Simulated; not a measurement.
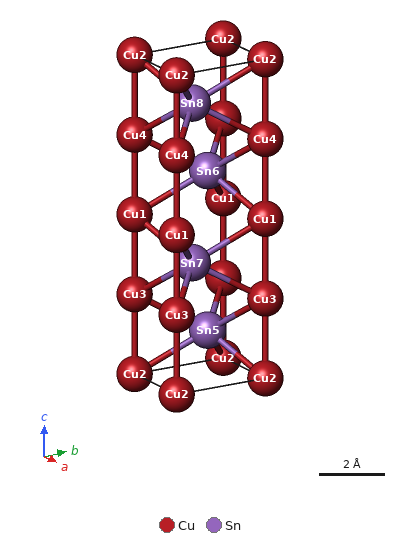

Figure 1. The structure as given in the input (ball-and-stick view of the cell of the calculation, seen slightly off an axis; atoms are numbered from 1 in the order of the input). An atom can appear more than once, as a periodic image.

Single-point calculation of CuSn

System: CuSn (8 atoms in the cell).
Method: DFT r2SCAN, scalar-relativistic, plane waves, PAW, no spin polarisation.

The structure derives from an entry of the Crystallography Open Database. It belongs to a series of runs on one base structure; here: the relaxed cell repeated 2 times. Figures and captions count atoms from 1; the log counts them from 0 in places.

### Input
```yaml
crystal:
  lattice:
    - [4.1386547894, 0.0, 0.0]
    - [-2.0693273947, 3.5841801851, 0.0]
    - [0.0, 0.0, 10.0246522339]
  atoms:
    - { symbol: Cu, position: [0.0, 0.0, 0.5] }
    - { symbol: Cu, position: [0.0, 0.0, 0.0] }
    - { symbol: Cu, position: [0.0, 0.0, 0.25] }
    - { symbol: Cu, position: [0.0, 0.0, 0.75] }
    - { symbol: Sn, position: [0.3333333333, 0.6666666667, 0.125] }
    - { symbol: Sn, position: [0.3333333333, 0.6666666667, 0.625] }
    - { symbol: Sn, position: [0.6666666667, 0.3333333333, 0.375] }
    - { symbol: Sn, position: [0.6666666667, 0.3333333333, 0.875] }
basis:
  ecutwfc: 500
kpoints:
  mp_grid: { grid: [12, 12, 6] }
hamiltonian:
  xc: r2scan
scf:
  occupations: { method: gaussian, width: 0.15 }
output:
  forces: true
  stress: true
  eigenvalues: true
```

Launch command:
```bash
dft run input.yaml --threads 2 --pin off --max-ram 5120MiB --backend cpu --events-out ev --progress --plain --runs-dir out
```

### The program's output
```
Engine: dft, x86_64-unknown-linux-gnu
Pseudopotentials: kind: paw
Pseudopotential: Cu, paw, valence charge 19, recommended cutoff 500 eV (meta_gga), Cu.paw
Pseudopotential: Sn, paw, valence charge 14, recommended cutoff 500 eV (meta_gga), Sn.paw
Functional definition: r2SCAN
  parameter k0 = 0.174
  parameter k1 = 0.065
  parameter a1 = 4.9479
  exchange = r2scan_x(k0 = k0, k1 = k1, a1 = a1)
  correlation = r2scan_c
Crystal: 8 atoms, lattice volume = 148.703 Å³
Basis set: ecut = 500 eV, 3787 PW (Γ), exchange–correlation on 128×128×300 points (64 copies of the dense FFT grid, shifted against one another)
Bands: 80, of which v1, the nominal top of the filled ones, is band 66 counted from 1 (65 counted from 0)
Symmetry: 48 space group operations
Space group: P63/mmc (ITA 194), of the structure as read, at distance tolerance 5.3e-5 Å
k-points: 76 of 864
Non-local potential: Cu, projectors of the file, l = 0: 3, l = 1: 2, l = 2: 3, l = 3: 1
Non-local potential: Sn, projectors of the file, l = 0: 2, l = 1: 2, l = 2: 2, l = 3: 2
PAW form: soft (Blöchl's): semilocal exchange-correlation on the pseudo side does not see the compensation charge
PAW frozen core: Cu, regenerated for the run's functional (the file was generated under x = pbe(κ = 0.804, μ = 0.2195149727645171), c = pbe(β = 0.06672455060314922))
PAW frozen core: Sn, regenerated for the run's functional (the file was generated under x = pbe(κ = 0.804, μ = 0.2195149727645171), c = pbe(β = 0.06672455060314922))
PAW one-centre angular grid: Cu, 590 points (default); XC on 160 Gauss nodes
PAW one-centre angular grid: Sn, 590 points (default); XC on 249 of its mesh's 2787 points in the sphere
Initial density: superposition of atomic densities (neutral atoms: chi_scale 0, normalization atom), corrected by the library's trained network
Initial wavefunctions: pseudopotential atomic-orbital guess
Functional: x = r2scan, c = r2scan; τ floored in thin density (d = 2e-4 eV/Å³)
SCF iter   1: F=—  HF=-50679.498226 eV  |F-HF|=—  |Δ(HF+E_count)|=         —  Δρ=2.69e-2  dr2=6.84e-1  dr2_τ=8.65e-3  ethr=1.77e-3  ⟨swp⟩=6.0  Hψ=22810  notcnv=0  defer=127
preconditioner: auto → LDOS  [metal: Δε(μ)=0.010 eV  Ē_g=16.254 eV  σ=0.150 eV  W_gap=0.04  n_scr=50 (ndim 8)  ℏωp=30.5 eV  f_vac=0.011  D(μ)=2.37/eV (n_scr^D=4)  β→1.0]
SCF iter   2: F=—  HF=-50680.046709 eV  |F-HF|=—  |Δ(HF+E_count)|=   5.48e-1  Δρ=5.98e-2  dr2=3.14e0  dr2_τ=1.43e-2  ethr=5.18e-4  ⟨swp⟩=2.1  Hψ=12536  notcnv=0  defer=547  recentre
SCF iter   3: F=—  HF=-50679.459546 eV  |F-HF|=—  |Δ(HF+E_count)|=   5.87e-1  Δρ=9.89e-3  dr2=1.04e-1  dr2_τ=6.14e-4  ethr=5.18e-4  ⟨swp⟩=2.0  Hψ=12521  notcnv=0  defer=542
SCF iter   4: F=—  HF=-50679.441952 eV  |F-HF|=—  |Δ(HF+E_count)|=   1.76e-2  Δρ=7.48e-4  dr2=8.53e-4  dr2_τ=1.33e-5  ethr=7.89e-5  ⟨swp⟩=2.1  Hψ=7841  notcnv=0  defer=544
SCF iter   5: F=—  HF=-50679.442031 eV  |F-HF|=—  |Δ(HF+E_count)|=   7.91e-5  Δρ=2.33e-4  dr2=5.49e-5  dr2_τ=1.09e-6  ethr=6.46e-7  ⟨swp⟩=2.0  Hψ=7464  notcnv=0  defer=544
SCF iter   6: F=—  HF=-50679.442093 eV  |F-HF|=—  |Δ(HF+E_count)|=   6.21e-5  Δρ=3.91e-5  dr2=1.58e-6  dr2_τ=1.18e-8  ethr=4.16e-8  ⟨swp⟩=2.0  Hψ=7979  notcnv=0  defer=544
SCF iter   7: F=-50679.442093 eV  HF=-50679.442093 eV  |F-HF|=4.23e-9  |Δ(HF+E_count)|=   5.09e-7  Δρ=7.21e-6  dr2=5.22e-8  dr2_τ=1.75e-9  ethr=7.58e-11  ⟨swp⟩=9.3  Hψ=33653  notcnv=0
SCF 1 converged in 7 iterations: F = -50679.442093 eV  dr2 = 5.22e-8
  greatest PAW one-centre occupation: 1.000 electrons in one spin orbital (limit 2), on the Cu atom at site 3 (counted from 0), in its partial waves of l = 0
SCF converged after 7 iterations
Free energy (F): -50679.442093 eV
Harris-Foulkes:  -50679.442093 eV  (|F-HF|=4.23e-9)
Internal energy: -50679.415290 eV  (E = F + TS)
E sigma→0 (E₀):  -50679.428692 eV
Entropy (-TS):   -0.026803 eV (-3.350 meV/atom)
Fermi energy:    13.335304 eV
--- Per-component energies (eV) ---
  E_band       = -2064.617088
  E_kinetic    = 1947.596077
  E_local      = -23301.927289  (includes V_loc(G=0)·N_el)
  E_nonlocal   = 1449.528021
  E_hartree    = 11061.620881
  E_xc         = -1833.517180
  E_vxc        = -917.762235  (∫ρ·V_xc dr)
  E_paw        = -23354.943242  (= ΣΔE_a)
  E_vpaw       = -3428.297881  (= ΣTr[D̂ρ^β])
  E_aug_tail   = 0.000592  (compensation charges beyond the density's cutoff)
  E_vtau       = 63.049909  (kinetic-family band-sum trace: ∫τ·v_τ [+ j·A + Jᵃ·Aᵃ] dr)
  E_ewald      = -16649.509998
  E_core_change = 1.736847  (= ΣΔE_core)
  E_smearing   = -0.026803  (= −TS)
  E_closure    = 0.000000  (closes the sum)
  Σ components = -50679.442093   (vs F -50679.442093, Δ=0.00e0)
--- Forces (eV/Å), atoms counted from 1 ---
  atom   1  Cu    -0.00000000    -0.00000000     0.00000000
  atom   2  Cu    -0.00000000     0.00000000     0.00000000
  atom   3  Cu     0.00000000     0.00000000     0.00000000
  atom   4  Cu     0.00000000     0.00000000     0.00000000
  atom   5  Sn    -0.00000000     0.00000000     0.00000000
  atom   6  Sn    -0.00000000     0.00000000     0.00000000
  atom   7  Sn    -0.00000000    -0.00000000     0.00000000
  atom   8  Sn    -0.00000000    -0.00000000     0.00000000
  max |Σ_I F_I| component: 2.60e-18 eV/Å
--- Stress (GPa, compression-positive) ---
       -0.002640       0.000000       0.000000
       -0.000000      -0.002640       0.000000
        0.000000       0.000000       0.002012
  P = ⅓ Tr σ = -0.0011 GPa (-0.011 kbar)
--- Band table (eV; the first three rows and the last of 76) ---
  k-point 0: bands = ["-103.8236", "-103.8205", "-103.8205", "-103.8174", "-59.6554", "-59.6554", "-59.6521", "-59.6521", "-59.6521", "-59.6521", "-59.6504", "-59.6488", "-59.6488", "-59.6141", "-59.6141", "-59.5777", "-8.9264", "-8.9264", "-8.9068", "-8.9068", "-8.9068", "-8.9068", "-8.8929", "-8.8617", "-8.8617", "-8.8503", "-8.8503", "-8.8436", "-8.8436", "-8.8356", "-8.8067", "-8.8067", "-8.8067", "-8.8067", "-8.8058", "-8.8058", "1.6813", "3.2863", "3.2863", "7.4503", "7.9533", "8.7663", "8.7790", "8.7790", "9.3178", "9.3178", "9.3178", "9.3178", "9.3574", "9.3574", "9.4934", "9.4934", "9.7484", "9.7484", "9.7484", "9.7484", "9.8245", "9.8245", "10.3749", "10.3749", "11.9104", "14.4109", "14.4109", "15.4342", "15.4342", "15.6353", "15.6353", "15.6353", "15.6353", "15.6536", "15.6536", "17.1325", "17.6057", "18.2962", "18.2962", "18.9588", "18.9588", "18.9588", "18.9588", "19.5826"]
  k-point 1: bands = ["-103.8235", "-103.8213", "-103.8197", "-103.8175", "-59.6553", "-59.6553", "-59.6529", "-59.6529", "-59.6512", "-59.6512", "-59.6492", "-59.6489", "-59.6489", "-59.6235", "-59.6047", "-59.5790", "-8.9265", "-8.9265", "-8.9154", "-8.9154", "-8.8961", "-8.8961", "-8.8917", "-8.8693", "-8.8544", "-8.8480", "-8.8480", "-8.8478", "-8.8478", "-8.8364", "-8.8146", "-8.8146", "-8.8039", "-8.8039", "-8.8010", "-8.8010", "1.7264", "2.7999", "3.8556", "6.8166", "8.5442", "8.7921", "8.7965", "8.7965", "9.1742", "9.1742", "9.3189", "9.3698", "9.3698", "9.4609", "9.4609", "9.6342", "9.6393", "9.6393", "9.8100", "9.8100", "9.8700", "9.8700", "10.3439", "10.3439", "11.9810", "14.4667", "14.4667", "14.4797", "15.4163", "15.4163", "15.6673", "15.6673", "15.7569", "15.7569", "16.3450", "17.1871", "17.6183", "18.1979", "18.2390", "19.0698", "19.0698", "19.0760", "19.0760", "19.4000"]
  k-point 2: bands = ["-103.8232", "-103.8221", "-103.8190", "-103.8178", "-59.6549", "-59.6549", "-59.6537", "-59.6537", "-59.6504", "-59.6504", "-59.6492", "-59.6492", "-59.6455", "-59.6323", "-59.5959", "-59.5826", "-8.9263", "-8.9263", "-8.9214", "-8.9214", "-8.8884", "-8.8836", "-8.8836", "-8.8767", "-8.8579", "-8.8579", "-8.8480", "-8.8420", "-8.8420", "-8.8388", "-8.8239", "-8.8239", "-8.8002", "-8.8002", "-8.7980", "-8.7980", "1.8613", "2.3991", "4.5034", "6.0024", "8.8482", "8.8482", "8.8679", "9.0423", "9.0423", "9.1434", "9.1831", "9.4066", "9.4066", "9.5443", "9.5443", "9.5894", "9.5894", "9.6882", "9.7663", "9.7663", "10.0022", "10.0022", "10.2584", "10.2584", "12.2393", "13.5553", "14.6250", "14.6250", "15.1406", "15.1406", "15.7046", "15.7046", "15.7831", "15.7831", "17.1383", "17.3482", "17.6434", "17.9212", "18.1831", "18.9352", "19.3750", "19.3750", "19.4082", "19.4082"]
  k-point 75: bands = ["-103.8227", "-103.8227", "-103.8183", "-103.8183", "-59.6545", "-59.6545", "-59.6545", "-59.6545", "-59.6498", "-59.6498", "-59.6498", "-59.6498", "-59.6397", "-59.6397", "-59.5884", "-59.5884", "-8.9417", "-8.9417", "-8.8918", "-8.8918", "-8.8918", "-8.8918", "-8.8562", "-8.8562", "-8.8508", "-8.8508", "-8.8508", "-8.8508", "-8.8157", "-8.8157", "-8.8108", "-8.8108", "-8.8108", "-8.8108", "-8.8072", "-8.8072", "5.4145", "5.4145", "5.4145", "5.4145", "7.1344", "7.1344", "8.5585", "8.5585", "8.5585", "8.5585", "9.3680", "9.3680", "9.5656", "9.5656", "9.5656", "9.5656", "9.8409", "9.8409", "9.8409", "9.8409", "10.1315", "10.1315", "10.3758", "10.3758", "10.3758", "10.3758", "10.5856", "10.5856", "11.5736", "11.5736", "11.5736", "11.5736", "16.9370", "16.9370", "16.9370", "16.9370", "18.3873", "18.3873", "20.6901", "20.6901", "21.6482", "21.6482", "21.6482", "21.6482"]
```

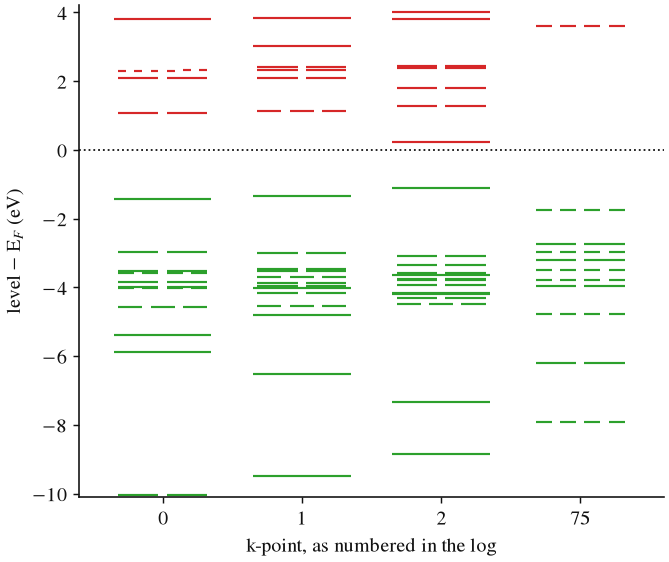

Figure 2. Kohn–Sham levels near the Fermi level (dotted) at the few k-points that the log prints; levels within 0.02 eV of each other stand side by side. The system is metallic on the full mesh.

### Results in brief

- outcome: converged
- space group (tolerance 0.01 Å): P6₃/mmc (194)
- electrons treated: 132
- free energy: −50679.4421 eV
- Fermi energy: 13.335 eV
- gap on the k-point mesh: none (metallic)
- pressure: 0.00 GPa
- largest force (length of the vector): under 0.001 eV/Å
- hardware: 2 threads of Oxide Virtual Turin-like (Zen 5), 32 GiB of memory available, shared host
- wall time: 41 s (CPU time 80 s)
- peak memory: 1.3 GiB
